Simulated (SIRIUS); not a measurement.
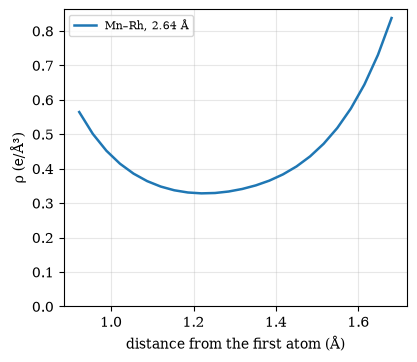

Figure. MnRh. Total electron density along straight lines between neighbouring atoms. The curves leave out the atomic cores.

Space group Pm-3m; spin-polarised.

Theory: SIRIUS 7.12.0, Kohn-Sham DFT of a periodic cell, PBEsol, all-electron FP-LAPW.

Input

```
{
  "control": {
    "processing_unit": "cpu",
    "std_evp_solver_name": "lapack",
    "gen_evp_solver_name": "lapack",
    "verbosity": 2,
    "print_forces": true,
    "ortho_rf": true,
    "use_second_variation": true,
    "rmt_max": 3.0,
    "num_bands_to_print": 24,
    "save_wf": true
  },
  "parameters": {
    "electronic_structure_method": "full_potential_lapwlo",
    "xc_functionals": ["XC_GGA_X_PBE_SOL", "XC_GGA_C_PBE_SOL"],
    "core_relativity": "dirac",
    "valence_relativity": "iora",
    "num_fv_states": 31,
    "smearing": "fermi_dirac",
    "smearing_width": 0.0018374661,
    "pw_cutoff": 20,
    "gk_cutoff": 3.78,
    "lmax_apw": 11,
    "lmax_rho": 8,
    "lmax_pot": 8,
    "num_mag_dims": 1,
    "auto_rmt": 0,
    "ngridk": [9, 9, 9],
    "shiftk": [0, 0, 0],
    "num_dft_iter": 80,
    "energy_tol": 1e-07,
    "density_tol": 1e-05,
    "use_symmetry": true
  },
  "settings": {"tol_ne": 1e-10},
  "iterative_solver": {"type": "exact"},
  "mixer": {"type": "anderson", "beta": 0.4, "max_history": 8},
  "unit_cell": {
    "lattice_vectors": [[5.7523263234, 0.0, 0.0], [0.0, 5.7523263234, 0.0], [0.0, 0.0, 5.7523263234]],
    "atom_types": ["Mn", "Rh"],
    "atom_files": {"Mn": "Mn.json", "Rh": "Rh.json"},
    "atoms": {"Mn": [[0.0, 0.0, 0.0, 0.0, 0.0, 4.0]], "Rh": [[0.5, 0.5, 0.5, 0.0, 0.0, 0.6]]}
  }
}
```

Launched as:

```sh
OMP_NUM_THREADS=1 sirius.scf --input=sirius_start.json --output=start.json
OMP_NUM_THREADS=1 sirius.scf --input=sirius.json --output=output.json --task=1
```

Below, planes, directions and counts refer to the conventional cell (a = 3.04 Å, b = 3.04 Å, c = 3.04 Å, α = 90.00°, β = 90.00°, γ = 90.00°).

Q: What can be read from the curves?

A: Mn–Rh (2.64 Å): ρ is about 0.34 e/Å³ halfway.

Run time: the PBEsol single point behind this (2 atoms in its input) took 1.9 min (wall time) on one thread of Arm Neoverse V2. The host was shared, so the time is rough.
